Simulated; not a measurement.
# Single-point calculation, with input and output: CoO

- system: CoO (R-3m, 2 atoms in the cell)
- method: DFT, PBE, paw_fr, spin-orbit coupling, Ueff = 3.32 eV on Co d

The structure derives from a Materials Project entry.

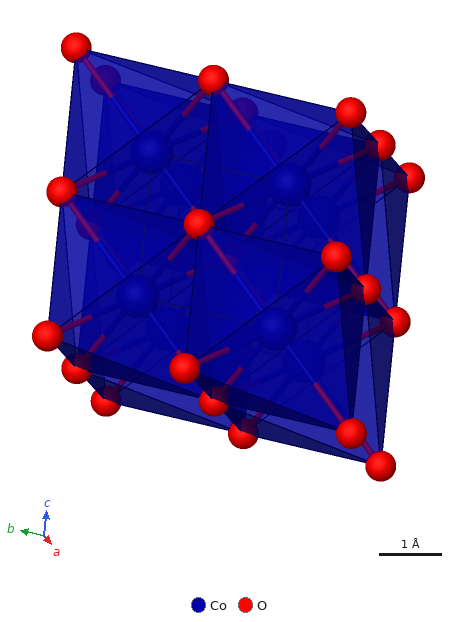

**Figure 1.** The structure as given in the input (polyhedral view of the cell of the calculation, seen at an oblique angle; polyhedra are completed across the faces of the cell).

## Input file
```yaml
crystal:
  lattice:
    - [1.5367472022, 0.8872414108, 2.4735053778]
    - [-1.5367472022, 0.8872414108, 2.4735053778]
    - [0.0, -1.7744828217, 2.4735053778]
  atoms:
    - { symbol: Co, position: [0.0, 0.0, 0.0], spin: 2.88, spin_axis: [0, 0, 1] }
    - { symbol: O, position: [0.5, 0.5, 0.5], spin: 0.24, spin_axis: [0, 0, 1] }
basis:
  ecutwfc: 420
  precision: f64
kpoints:
  mp_grid: { grid: [12, 12, 12] }
hamiltonian:
  xc: pbe
  hubbard: { sites: [{ species: Co, l: d, u_eff: 3.32 }] }
  pseudopotentials: { kind: paw_fr }
scf:
  occupations: { method: methfessel_paxton, width: 0.3 }
  eigensolver: { kind: davidson }
output:
  forces: true
  eigenvalues: true
  stress: true
magnetization:
  noncollinear: true
  spin_orbit: true
```

Launched with:
```bash
dft run input.yaml --threads 1 --pin off --max-ram 2560MiB --backend cpu --events-out ev --progress --plain --runs-dir out
```

## What the program printed
```
Warning: output.stress: scf.convergence.dr2_threshold = 1e-7 eV (the SCF's general default) is looser than the 2e-10 eV advised for a printed stress (1e-10 eV for each atom of the cell: 2). What an SCF threshold leaves in a stress goes as its square root, and in the free energy as the threshold itself, and one threshold admits the most on a small cell: of the crystals measured, under no hybrid functional and no lock of the moments, on runs that ended without the residual-converged pass, on stresses that held no estimate of that error, the worst erred by over 100 MPa in a component at 1e-7 eV an atom and by under 5 at 1e-10. Set scf.convergence.dr2_threshold to 2e-10 eV or tighter. The threshold is an SCF's pass mark: one that does not reach it within its budget of iterations ends unconverged, or closes short of it on a stop that the run arms, and scf.convergence.dr2_threshold's page says what that costs each kind of run
Co: projections on atomic orbitals take those of the free atom [Ne] 3s2 3p6 3d7 4s2, of charge +0.00 (hamiltonian.pseudopotentials.projection_atoms); the dataset's partial waves leave at most 1.4e-9 of an orbital's norm unspanned inside its sphere
O: projections on atomic orbitals take those of the free atom [He] 2s2 2p4, of charge +0.00 (hamiltonian.pseudopotentials.projection_atoms); the dataset's partial waves leave at most 1.5e-11 of an orbital's norm unspanned inside its sphere
Engine: dft, aarch64-unknown-linux-gnu
Pseudopotentials: kind: paw_fr
Pseudopotential: Co, paw_fr, valence charge 17, recommended cutoff 420 eV (normal), Co.paw#standard-fr
Pseudopotential: O, paw_fr, valence charge 6, recommended cutoff 420 eV (normal), O.paw#standard-fr
Functional definition: PBE
  parameter kappa = 0.804
  parameter beta = 0.06672455060314922
  exchange = pbe_x(kappa = kappa, mu = beta*pi^2/3)
  correlation = pbe_c(beta = beta)
davidson cushion auto → off  (block headroom 9 ≥ Hubbard manifold empty extent 3; pin scf.eigensolver.cushion to override)
Crystal: 2 atoms, lattice volume = 20.235 Å³
Basis set: ecut = 420 eV, 399 PW (Γ), exchange–correlation on 48×48×48 points (8 copies of the dense FFT grid, shifted against one another)
Bands: 32, of which v1, the nominal top of the filled ones, is band 23 counted from 1 (22 counted from 0)
Symmetry: 6 space group operations + 6 with time reversal
Magnetic group: BNS 166.101 (UNI 1331), of the structure as read, at distance tolerance 2.7e-5 Å
k-points: 189 of 1728 (time reversal used)
Projection manifold: j_resolved (fully-relativistic pseudo-atomic orbitals)
Non-local potential: Co, projectors of the file, l = 0: 3, l = 1: 4, l = 2: 6, l = 3: 2
Non-local potential: O, projectors of the file, l = 0: 2, l = 1: 4, l = 2: 2
PAW form: soft (Blöchl's): semilocal exchange-correlation on the pseudo side does not see the compensation charge
PAW one-centre angular grid: Co, 590 points (default); XC on 64 Gauss nodes
PAW one-centre angular grid: O, 110 points (default); XC on 64 Gauss nodes
Initial density: superposition of atomic densities (chi_scale 0.1, normalization cell, long waves kept (reshape's long-wave potential 0.00 eV rms))
Starting moments: Σ|m| = 3.12 μB on 2 of 2 sites
Initial wavefunctions: pseudopotential atomic-orbital guess
Functional: x = pbe(κ = 0.804, μ = 0.2195149727645171), c = pbe(β = 0.06672455060314922)
SCF iter   1: F=—  HF=-5692.431263 eV  |F-HF|=—  |Δ(HF+E_count)|=         —  Δρ=4.55e-1  dr2=3.44e1  dr2_m=3.90e0  ethr=1.00e-1  |M|=1.56e0 ∫|m|=1.56e0 μB  |m|>n=0.0e0 m-floor=0.0e0 τ_xc=1.2e-12 mc-row=0.0e0  β_m=0.30  ⟨swp⟩=5.3  Hψ=20076  notcnv=0
preconditioner: auto → none  [metal: Δε(μ)=0.005 eV  Ē_g=12.734 eV  σ=0.300 eV  W_gap=0.01  n_scr=8 (ndim 8)  ℏωp=32.0 eV  f_vac=0.000  D(μ)=3.33/eV (n_scr^D=58)  sad-step TF]
iter 2 solved again at ethr=9.70e-3 eV; its pass at ethr=1.00e-1 eV (dr2=2.23e0 eV) is discarded
SCF iter   2: F=—  HF=-5690.538752 eV  |F-HF|=—  |Δ(HF+E_count)|=    1.89e0  S|Δr|=    0.00e0  Δρ=1.53e-1  dr2=2.33e0  dr2_m=8.39e-1  ethr=9.70e-3  |M|=3.00e0 ∫|m|=3.00e0 μB  |m|>n=0.0e0 m-floor=0.0e0 τ_xc=1.9e-4 mc-row=0.0e0  β_m=0.30  ⟨swp⟩=2.2  Hψ=25303  notcnv=0  defer=2
SCF iter   3: F=—  HF=-5690.436411 eV  |F-HF|=—  |Δ(HF+E_count)|=   1.02e-1  S|Δr|=    0.00e0  Δρ=9.20e-2  dr2=5.69e-1  dr2_m=3.92e-1  ethr=9.70e-3  |M|=3.00e0 ∫|m|=3.00e0 μB  |m|>n=0.0e0 m-floor=0.0e0 τ_xc=7.8e-4 mc-row=0.0e0  β_m=1.00  ⟨swp⟩=2.4  Hψ=12190  notcnv=0  defer=5
SCF iter   4: F=—  HF=-5690.524030 eV  |F-HF|=—  |Δ(HF+E_count)|=   8.76e-2  S|Δr|=    0.00e0  Δρ=2.18e-2  dr2=2.66e-2  dr2_m=5.37e-3  ethr=2.47e-3  |M|=2.98e0 ∫|m|=2.99e0 μB  |m|>n=0.0e0 m-floor=0.0e0 τ_xc=1.5e-3 mc-row=0.0e0  β_m=0.30  ⟨swp⟩=3.1  Hψ=15382  notcnv=0  defer=17
SCF iter   5: F=—  HF=-5690.755933 eV  |F-HF|=—  |Δ(HF+E_count)|=   2.32e-1  S|Δr|=    0.00e0  Δρ=2.24e-2  dr2=6.10e-2  dr2_m=1.27e-2  ethr=1.16e-4  |M|=3.00e0 ∫|m|=3.01e0 μB  |m|>n=0.0e0 m-floor=0.0e0 τ_xc=2.0e-3 mc-row=0.0e0  β_m=1.00  ⟨swp⟩=3.0  Hψ=14793  notcnv=0  defer=7
SCF iter   6: F=—  HF=-5690.960033 eV  |F-HF|=—  |Δ(HF+E_count)|=   2.04e-1  S|Δr|=    0.00e0  Δρ=2.32e-2  dr2=3.94e-2  dr2_m=9.64e-3  ethr=1.16e-4  |M|=3.00e0 ∫|m|=3.01e0 μB  |m|>n=0.0e0 m-floor=0.0e0 τ_xc=3.0e-3 mc-row=0.0e0  β_m=0.30  ⟨swp⟩=3.0  Hψ=11275  notcnv=0  defer=3
SCF iter   7: F=—  HF=-5691.202697 eV  |F-HF|=—  |Δ(HF+E_count)|=   2.43e-1  S|Δr|=    0.00e0  Δρ=3.96e-2  dr2=1.07e-1  dr2_m=1.37e-2  ethr=1.16e-4  |M|=2.98e0 ∫|m|=2.99e0 μB  |m|>n=0.0e0 m-floor=0.0e0 τ_xc=4.1e-3 mc-row=0.0e0  β_m=0.30  ⟨swp⟩=2.1  Hψ=10613  notcnv=0  defer=2
SCF iter   8: F=—  HF=-5691.334852 eV  |F-HF|=—  |Δ(HF+E_count)|=   1.32e-1  S|Δr|=    0.00e0  Δρ=2.63e-2  dr2=4.42e-2  dr2_m=1.07e-2  ethr=1.16e-4  |M|=2.95e0 ∫|m|=2.96e0 μB  |m|>n=0.0e0 m-floor=0.0e0 τ_xc=5.2e-3 mc-row=0.0e0  β_m=0.30  ⟨swp⟩=2.0  Hψ=10453  notcnv=0  defer=1
SCF iter   9: F=—  HF=-5691.410760 eV  |F-HF|=—  |Δ(HF+E_count)|=   7.59e-2  S|Δr|=    0.00e0  Δρ=1.58e-2  dr2=1.90e-2  dr2_m=4.50e-3  ethr=1.16e-4  |M|=2.99e0 ∫|m|=3.00e0 μB  |m|>n=0.0e0 m-floor=0.0e0 τ_xc=6.1e-3 mc-row=0.0e0  β_m=0.30  ⟨swp⟩=2.4  Hψ=10516  notcnv=0  defer=1
SCF iter  10: F=—  HF=-5691.453359 eV  |F-HF|=—  |Δ(HF+E_count)|=   4.26e-2  S|Δr|=    0.00e0  Δρ=1.10e-2  dr2=1.04e-2  dr2_m=2.62e-3  ethr=8.27e-5  |M|=3.00e0 ∫|m|=3.01e0 μB  |m|>n=0.0e0 m-floor=0.0e0 τ_xc=7.0e-3 mc-row=0.0e0  β_m=0.30  ⟨swp⟩=2.0  Hψ=10438  notcnv=0  defer=3
SCF iter  11: F=—  HF=-5691.475865 eV  |F-HF|=—  |Δ(HF+E_count)|=   2.25e-2  S|Δr|=    0.00e0  Δρ=7.26e-3  dr2=2.69e-3  dr2_m=1.35e-3  ethr=4.51e-5  |M|=3.00e0 ∫|m|=3.01e0 μB  |m|>n=0.0e0 m-floor=0.0e0 τ_xc=7.7e-3 mc-row=0.0e0  β_m=0.30  ⟨swp⟩=2.7  Hψ=10689  notcnv=0  defer=3
SCF iter  12: F=—  HF=-5691.489682 eV  |F-HF|=—  |Δ(HF+E_count)|=   1.38e-2  S|Δr|=    0.00e0  Δρ=6.88e-3  dr2=2.31e-3  dr2_m=8.02e-4  ethr=1.17e-5  |M|=3.00e0 ∫|m|=3.00e0 μB  |m|>n=0.0e0 m-floor=0.0e0 τ_xc=8.3e-3 mc-row=0.0e0  β_m=0.30  ⟨swp⟩=2.4  Hψ=10530  notcnv=0  defer=1
Mixer restart at iter 12: flushing history
spin-set hold released at iteration 12 (site moments contracting): the magnetisation degrees of freedom join the quasi-Newton model from the next iteration; the mixer history was flushed
SCF iter  13: F=—  HF=-5691.496409 eV  |F-HF|=—  |Δ(HF+E_count)|=   6.73e-3  S|Δr|=    0.00e0  Δρ=4.54e-3  dr2=7.69e-4  dr2_m=5.00e-4  ethr=1.00e-5  |M|=3.00e0 ∫|m|=3.00e0 μB  |m|>n=0.0e0 m-floor=0.0e0 τ_xc=8.8e-3 mc-row=0.0e0  β_m=0.65  ⟨swp⟩=2.5  Hψ=10574  notcnv=0  defer=2
SCF iter  14: F=—  HF=-5691.508496 eV  |F-HF|=—  |Δ(HF+E_count)|=   1.21e-2  S|Δr|=    0.00e0  Δρ=7.59e-3  dr2=8.49e-3  dr2_m=3.48e-4  ethr=3.34e-6  |M|=2.99e0 ∫|m|=3.00e0 μB  |m|>n=0.0e0 m-floor=0.0e0 τ_xc=1.1e-2 mc-row=0.0e0  β_m=0.53  ⟨swp⟩=4.0  Hψ=15702  notcnv=0
SCF iter  15: F=—  HF=-5691.507335 eV  |F-HF|=—  |Δ(HF+E_count)|=   1.16e-3  S|Δr|=    0.00e0  Δρ=2.01e-3  dr2=2.73e-4  dr2_m=1.49e-4  ethr=3.34e-6  |M|=2.99e0 ∫|m|=3.00e0 μB  |m|>n=0.0e0 m-floor=0.0e0 τ_xc=1.1e-2 mc-row=0.0e0  β_m=0.76  ⟨swp⟩=4.0  Hψ=16407  notcnv=0
SCF iter  16: F=—  HF=-5691.508914 eV  |F-HF|=—  |Δ(HF+E_count)|=   1.58e-3  S|Δr|=    0.00e0  Δρ=1.59e-3  dr2=2.96e-4  dr2_m=2.77e-5  ethr=1.19e-6  |M|=2.99e0 ∫|m|=3.00e0 μB  |m|>n=0.0e0 m-floor=0.0e0 τ_xc=1.2e-2 mc-row=0.0e0  β_m=0.69  ⟨swp⟩=3.1  Hψ=13945  notcnv=0
SCF iter  17: F=—  HF=-5691.509123 eV  |F-HF|=—  |Δ(HF+E_count)|=   2.09e-4  S|Δr|=    0.00e0  Δρ=6.17e-4  dr2=3.05e-5  dr2_m=7.17e-6  ethr=1.19e-6  |M|=2.99e0 ∫|m|=3.00e0 μB  |m|>n=0.0e0 m-floor=0.0e0 τ_xc=1.3e-2 mc-row=0.0e0  β_m=0.73  ⟨swp⟩=3.0  Hψ=13055  notcnv=0
SCF iter  18: F=—  HF=-5691.509167 eV  |F-HF|=—  |Δ(HF+E_count)|=   4.41e-5  S|Δr|=    0.00e0  Δρ=2.14e-4  dr2=4.28e-6  dr2_m=2.19e-6  ethr=1.33e-7  |M|=2.99e0 ∫|m|=3.00e0 μB  |m|>n=0.0e0 m-floor=0.0e0 τ_xc=1.3e-2 mc-row=0.0e0  β_m=0.85  ⟨swp⟩=4.0  Hψ=14883  notcnv=0
SCF iter  19: F=—  HF=-5691.509180 eV  |F-HF|=—  |Δ(HF+E_count)|=   1.30e-5  S|Δr|=    0.00e0  Δρ=7.39e-5  dr2=3.82e-7  dr2_m=6.76e-7  ethr=1.86e-8  |M|=2.99e0 ∫|m|=3.00e0 μB  |m|>n=0.0e0 m-floor=0.0e0 τ_xc=1.3e-2 mc-row=0.0e0  β_m=0.93  ⟨swp⟩=3.0  Hψ=12916  notcnv=0
SCF iter  20: F=—  HF=-5691.509188 eV  |F-HF|=—  |Δ(HF+E_count)|=   7.37e-6  S|Δr|=    0.00e0  Δρ=3.75e-5  dr2=7.93e-8  dr2_m=1.70e-7  ethr=1.66e-9  |M|=2.99e0 ∫|m|=3.00e0 μB  |m|>n=0.0e0 m-floor=0.0e0 τ_xc=1.4e-2 mc-row=0.0e0  β_m=0.96  ⟨swp⟩=4.0  Hψ=16410  notcnv=0
SCF iter  21: F=-5691.509191 eV  HF=-5691.509191 eV  |F-HF|=9.12e-9  |Δ(HF+E_count)|=   3.30e-6  S|Δr|=    0.00e0  Δρ=2.28e-5  dr2=7.08e-8  dr2_m=3.89e-8  ethr=3.45e-10  |M|=2.99e0 ∫|m|=3.00e0 μB  |m|>n=0.0e0 m-floor=0.0e0 τ_xc=1.4e-2 mc-row=0.0e0  ⟨swp⟩=4.0  Hψ=16924  notcnv=0
SCF 1 converged in 21 iterations: F = -5691.509191 eV  dr2 = 7.08e-8
  Residual-converged pass: ⟨swp⟩=2.0  Hψ=10400  notcnv=0  max |occ|·‖R‖ = 6.6e-6 eV (tolerance 6.7e-6 eV)  dr2=7.08e-8  dr2_m=3.89e-8  dr2_onsite=7.96e-8  max |Δocc| = 1.7e-9
  greatest PAW one-centre occupation: 1.002 electrons in one spin orbital (limit 2), on the Co atom at site 0 (counted from 0), in its partial waves of l = 1
```

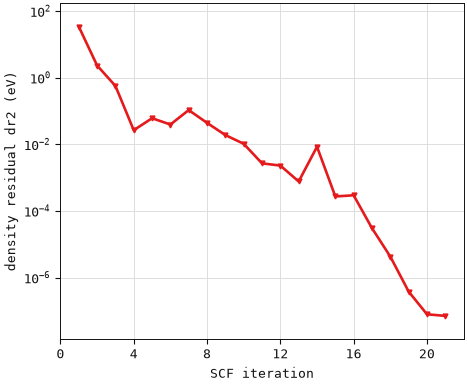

**Figure 2.** Convergence of the self-consistent field: density residual dr2 against the SCF iteration. The residual falls unevenly and jumps up by a factor of two or more 3 times on the way down.

```
SCF converged after 21 iterations
Stability not checked: this state was not tested for a lower state beside it, because cold or Methfessel-Paxton smearing, or corrected tetrahedra, fill the levels in a way that the test cannot read (fill_not_monotonic; see scf.lower_state_search)
Magnetization: |M| = 2.9927 μB,  M = (+0.0000, -0.0000, +2.9927) μB
Absolute magnetization: 2.9995 μB (∫|m|, with the PAW one-centre terms)
  site 0: m = (-0.0000, -0.0000, +2.6038) μB, |m| = 2.6038 μB  (R = 0.89 Å)
  site 1: m = (-0.0000, -0.0000, +0.2336) μB, |m| = 0.2336 μB  (R = 0.89 Å)
Free energy (F): -5691.509191 eV
Harris-Foulkes:  -5691.509191 eV  (|F-HF|=9.12e-9)
Internal energy: -5691.509755 eV  (E = F + TS)
E sigma→0 (E₀):  -5691.509332 eV
Entropy (-TS):   0.000564 eV (0.282 meV/atom)
Fermi energy:    13.018629 eV
Step filling:    the computed levels leave a gap of 0.9299 eV = 3.1 smearing widths at the electron count; against every level under it full and every level over it empty, smearing changes F+E_penalty+E_count by +0.067 meV and its σ→0 estimate by -0.074 meV
--- Per-component energies (eV) ---
  E_band       = -335.199509
  E_kinetic    = 615.463039
  E_local      = -3500.593950  (includes V_loc(G=0)·N_el)
  E_nonlocal   = 514.307826
  E_hartree    = 1433.937611
  E_xc         = -228.156341
  E_vxc        = -293.133446  (∫ρ·V_xc dr)
  E_hubbard    = 0.518751  (on-site DFT+U / exact-exchange correction)
  E_vhub       = -11.053723  (the Hubbard potential's part of the band-sum identity)
  E_paw        = -1676.836921  (= ΣΔE_a)
  E_vpaw       = -528.078180  (= ΣTr[D̂ρ^β])
  E_aug_tail   = 0.002426  (compensation charges beyond the density's cutoff)
  E_ewald      = -2850.152195
  E_smearing   = 0.000564  (= −TS)
  E_closure    = -0.000000  (closes the sum)
  Σ components = -5691.509191   (vs F -5691.509191, Δ=0.00e0)
--- Hubbard shell moments (per corrected site; Tr N, ν in electrons; μ in μ_B) ---
  shell 0: Tr N=7.2839  μ_S=(+0.0000, -0.0000, +2.6892)  μ_L=(+0.0000, -0.0000, +1.2783)  μ=(+0.0000, -0.0000, +3.9675)  ν=0.0804 along (+0.000, -0.000, +1.000)
--- Forces (eV/Å), atoms counted from 1 ---
  atom   1  Co     0.00000000     0.00000000     0.00000000
  atom   2  O      0.00000000     0.00000000    -0.00000000
  max |Σ_I F_I| component: 0.00e0 eV/Å
--- Stress (GPa, compression-positive) ---
       -1.666129       0.000000       0.000000
        0.000000      -1.666129      -0.000000
        0.000000      -0.000000       0.236488
  P = ⅓ Tr σ = -1.0319 GPa (-10.319 kbar)
--- Band table (eV; the first three rows and the last of 189) ---
  k-point 0: bands = ["-84.1231", "-80.9231", "-48.3616", "-47.3742", "-46.9521", "-44.6461", "-43.9216", "-43.7396", "-6.5594", "-6.1752", "7.8047", "7.8081", "7.8843", "7.9568", "8.6230", "10.1171", "10.2651", "10.2993", "10.3316", "10.4335", "10.7193", "10.7485", "10.8137", "13.4122", "13.7197", "14.3227", "14.3444", "14.3718", "29.5198", "29.5415", "30.4026", "30.4284"]
  k-point 1: bands = ["-84.1229", "-80.9228", "-48.3625", "-47.3747", "-46.9531", "-44.6472", "-43.9222", "-43.7408", "-6.4914", "-6.1065", "7.6425", "7.6829", "7.7722", "7.9467", "8.6146", "9.8232", "9.9618", "10.0520", "10.5320", "10.5459", "10.6332", "10.6627", "10.8279", "13.4830", "14.2542", "14.5200", "14.5545", "14.8500", "27.9333", "28.3132", "30.1404", "30.6183"]
  k-point 2: bands = ["-84.1225", "-80.9223", "-48.3650", "-47.3762", "-46.9560", "-44.6501", "-43.9239", "-43.7441", "-6.2997", "-5.9128", "7.2364", "7.2965", "7.3512", "8.0387", "8.6429", "8.7894", "9.4927", "9.7674", "10.1806", "10.7060", "10.9237", "11.0183", "11.1019", "13.6360", "14.9513", "15.0155", "15.3453", "15.9419", "25.9069", "26.4501", "29.1844", "29.5749"]
  k-point 188: bands = ["-84.1211", "-80.9207", "-48.3667", "-47.4021", "-46.9568", "-44.6550", "-43.9581", "-43.7449", "-5.3482", "-4.9523", "5.0315", "5.5824", "6.1129", "6.1523", "8.5028", "8.5526", "8.6174", "9.0384", "10.2063", "11.6098", "11.7685", "12.4498", "12.4608", "14.4169", "16.4919", "16.4964", "17.8446", "18.1919", "22.1343", "22.9087", "25.6309", "25.7805"]
Occupation matrices written to [file]
```

## Key numbers

| quantity | value |
| --- | --- |
| outcome | converged |
| space group (tolerance 0.01 Å) | R-3m (166) |
| electrons treated | 23 |
| free energy | −5691.5092 eV |
| Fermi energy | 13.019 eV |
| gap on the k-point mesh | 0.93 eV |
| net moment of the cell | 2.99 μB |
| integrated absolute moment | 3.00 μB |
| pressure | −1.03 GPa |
| largest force (length of the vector) | under 0.001 eV/Å |
| hardware | 1 thread of Arm Neoverse V2, 112 GiB of memory available, shared host |
| wall time | 1.7 min |
| peak memory | 0.6 GiB |

## Notes

These settings are looser than, or depart from, a standard set-up, so the numbers are not reference values for this system. Warnings of the run: the SCF threshold is looser than advised for the printed stress.
